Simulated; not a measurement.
# GaSb: 6 runs along one coordinate

System: GaSb (I-4m2, 2 atoms in the cell).
Method: DFT LDA, scalar-relativistic, plane waves, PAW, PAW set soft_1, no spin polarisation.

The 6 runs differ only in the geometry, by a strain of the cell at fixed fractional positions. Against run 4, the strain is εxx = η and εyy = η. The structure derives from a Materials Project entry.

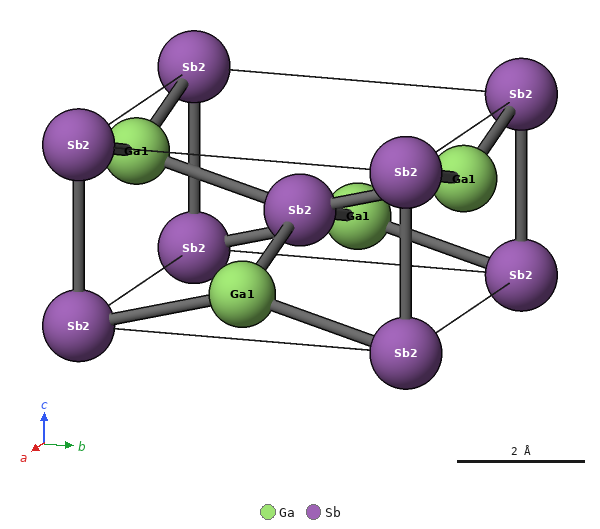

Figure 1. The structure of run 4 (ball-and-stick view of the cell 2 times as large as that of the calculation, set on its symmetry axes, seen slightly off an axis; atoms are numbered from 1 in the order of the input).

**Input of run 4**
```yaml
crystal:
  lattice:
    - [-2.7531, 2.7531, 1.4771]
    - [2.7531, -2.7531, 1.4771]
    - [2.7531, 2.7531, -1.4771]
  atoms:
    - { symbol: Ga, position: [0.25, 0.75, 0.5] }
    - { symbol: Sb, position: [0.0, 0.0, 0.0] }
basis:
  ecutwfc: 420
kpoints:
  mp_grid: { grid: [16, 16, 16] }
hamiltonian:
  xc: lda
  pseudopotentials: { kind: paw, paw: { folder: soft_1 } }
scf:
  occupations: { method: gaussian, width: 0.15 }
output:
  forces: true
  stress: true
  eigenvalues: true
```

Command:
```bash
dft run input.yaml --threads 1 --pin off --max-ram 2048MiB --backend cpu --events-out ev --progress --plain --runs-dir out
```

Run 2 differs from it as follows:
```diff
-    - [-2.7531, 2.7531, 1.4771]
-    - [2.7531, -2.7531, 1.4771]
-    - [2.7531, 2.7531, -1.4771]
+    - [-2.62755, 2.62755, 1.4771]
+    - [2.62755, -2.62755, 1.4771]
+    - [2.62755, 2.62755, -1.4771]
```

**Results, with one run withheld**

| run | strain parameter η (%) | free energy per atom, from the lowest run given (meV) | pressure (GPa) |
| --- | --- | --- | --- |
| 1 | −9.1206 | 182.74 | 19.17 |
| 2 | −4.5603 | ? | ? |
| 3 | −2.2806 | 0.54 | 2.91 |
| 4 | 0.0000 | 0.00 | −0.24 |
| 5 | 2.2792 | 19.86 | −2.67 |
| 6 | 4.5603 | 56.40 | −4.47 |

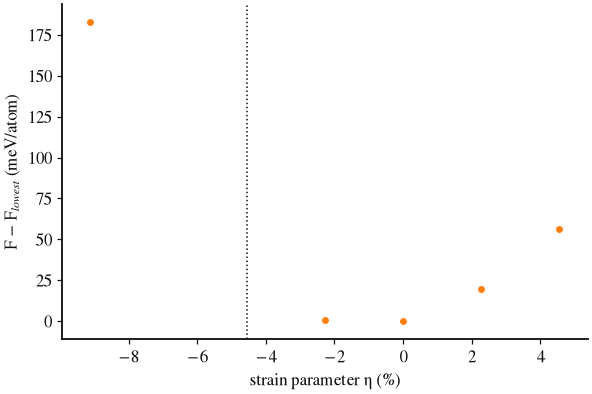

Figure 2. Free energy per atom of the runs given; the dotted line marks run 2.

Estimate the energy of run 2 from the others.

A cubic polynomial in the coordinate, fitted to the 5 runs given, misses them by at most 0.24 meV per atom. With x = η + 0.9123, it reads F = −2.7238 + 0.73783 x + 2.2395 x² − 0.073458 x³ (meV per atom). At run 2 it gives 27.95 meV per atom, and the run itself gives 26.00. The fit has its minimum at η = −1.0757 %. So low a polynomial doesn't follow these energies more closely.

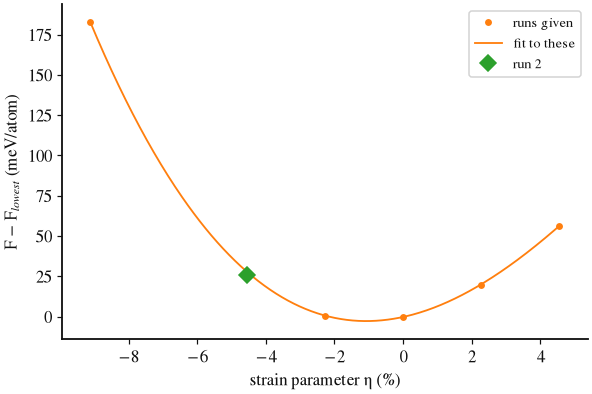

Figure 3. The fit and the withheld run.

**Output, shortened to warnings, some set-up lines, iterations and results (run 2)**
```
Warning: [file] the record states the generating functional pbe (its physics header spells it `PBE`), which answers neither for hamiltonian.xc's functional nor for the lda family's — results may be inconsistent (PPs are generated against a specific XC)
Warning: [file] the record states the generating functional pbe (its physics header spells it `PBE`), which answers neither for hamiltonian.xc's functional nor for the lda family's — results may be inconsistent (PPs are generated against a specific XC)
Basis set: ecut = 420 eV, 805 PW (Γ)
Symmetry: 8 space group operations
k-points: 349 of 4096 (time reversal used)
Initial density: superposition of atomic densities (chi_scale 0.1, normalization cell, long waves kept (reshape's long-wave potential 0.00 eV rms))
[...]
SCF iter   1: F=—  HF=-10042.832330 eV  |F-HF|=—  |Δ(HF+E_count)|=         —  Δρ=2.63e-2  dr2=2.83e-1  ethr=3.10e-3  ⟨swp⟩=5.9  Hψ=32173  notcnv=0
SCF iter   2: F=—  HF=-10042.777022 eV  |F-HF|=—  |Δ(HF+E_count)|=   5.53e-2  Δρ=1.61e-2  dr2=1.05e-1  ethr=1.01e-3  ⟨swp⟩=2.0  Hψ=10261  notcnv=0  defer=29
SCF iter   3: F=—  HF=-10042.748773 eV  |F-HF|=—  |Δ(HF+E_count)|=   2.82e-2  Δρ=2.37e-3  dr2=3.23e-3  ethr=3.74e-4  ⟨swp⟩=2.1  Hψ=8836  notcnv=0  defer=29
SCF iter   4: F=—  HF=-10042.748352 eV  |F-HF|=—  |Δ(HF+E_count)|=   4.22e-4  Δρ=7.92e-4  dr2=1.45e-4  ethr=1.15e-5  ⟨swp⟩=2.4  Hψ=10412  notcnv=0  defer=29
SCF iter   5: F=—  HF=-10042.748415 eV  |F-HF|=—  |Δ(HF+E_count)|=   6.38e-5  Δρ=1.99e-4  dr2=1.15e-5  ethr=5.18e-7  ⟨swp⟩=2.0  Hψ=9397  notcnv=0  defer=29
SCF iter   6: F=—  HF=-10042.748408 eV  |F-HF|=—  |Δ(HF+E_count)|=   7.64e-6  Δρ=1.13e-4  dr2=3.24e-6  ethr=4.10e-8  ⟨swp⟩=2.0  Hψ=9438  notcnv=0  defer=38
SCF iter   7: F=—  HF=-10042.748407 eV  |F-HF|=—  |Δ(HF+E_count)|=   5.50e-7  Δρ=3.97e-5  dr2=6.53e-7  ethr=1.16e-8  ⟨swp⟩=2.0  Hψ=9014  notcnv=0  defer=39
SCF iter   8: F=-10042.748407 eV  HF=-10042.748407 eV  |F-HF|=1.28e-8  |Δ(HF+E_count)|=   1.13e-7  Δρ=6.87e-6  dr2=2.72e-8  ethr=3.57e-10  ⟨swp⟩=4.4  Hψ=28138  notcnv=0
SCF 1 converged in 8 iterations: F = -10042.748407 eV  dr2 = 2.72e-8
SCF converged after 8 iterations
Free energy (F): -10042.748407 eV
Harris-Foulkes:  -10042.748407 eV  (|F-HF|=1.28e-8)
Internal energy: -10042.740738 eV  (E = F + TS)
E sigma→0 (E₀):  -10042.744573 eV
Entropy (-TS):   -0.007669 eV (-3.834 meV/atom)
Fermi energy:    12.425484 eV
--- Per-component energies (eV) ---
  E_band       = -137.065217
  E_kinetic    = 280.123958
  E_local      = -2583.927105  (includes V_loc(G=0)·N_el)
  E_nonlocal   = 300.070221
  E_hartree    = 1389.782737
  E_xc         = -164.335819
  E_vxc        = -151.081836  (∫ρ·V_xc dr)
  E_paw        = -6306.488127  (= ΣΔE_a)
  E_vpaw       = -761.810368  (= ΣTr[D̂ρ^β])
  E_aug_tail   = -0.000081  (compensation charges beyond the density's cutoff)
  E_ewald      = -2960.253815
  E_core_change = 2.287292  (= ΣΔE_core)
  E_smearing   = -0.007669  (= −TS)
  E_closure    = 0.000000  (closes the sum)
  Σ components = -10042.748407   (vs F -10042.748407, Δ=0.00e0)
--- Forces (eV/Å), atoms counted from 1 ---
  atom   1  Ga     0.00000000    -0.00000000    -0.00000000
  atom   2  Sb    -0.00000000     0.00000000     0.00000000
  max |Σ_I F_I| component: 1.04e-16 eV/Å
--- Stress (GPa, compression-positive) ---
        6.617133       0.000000       0.000000
        0.000000       6.617133       0.000000
        0.000000       0.000000       7.729836
  P = ⅓ Tr σ = 6.9880 GPa (69.880 kbar)
```

The program warns: the PAW datasets were made with another functional.

Run times: 6 timed runs behind this (LDA single point; inputs of 2 atoms) took 6 to 9.1 s of wall time each (median 7.5 s), on one thread of AMD EPYC 9R45 (Zen 5). The hosts were shared with other jobs. The program was a development build.
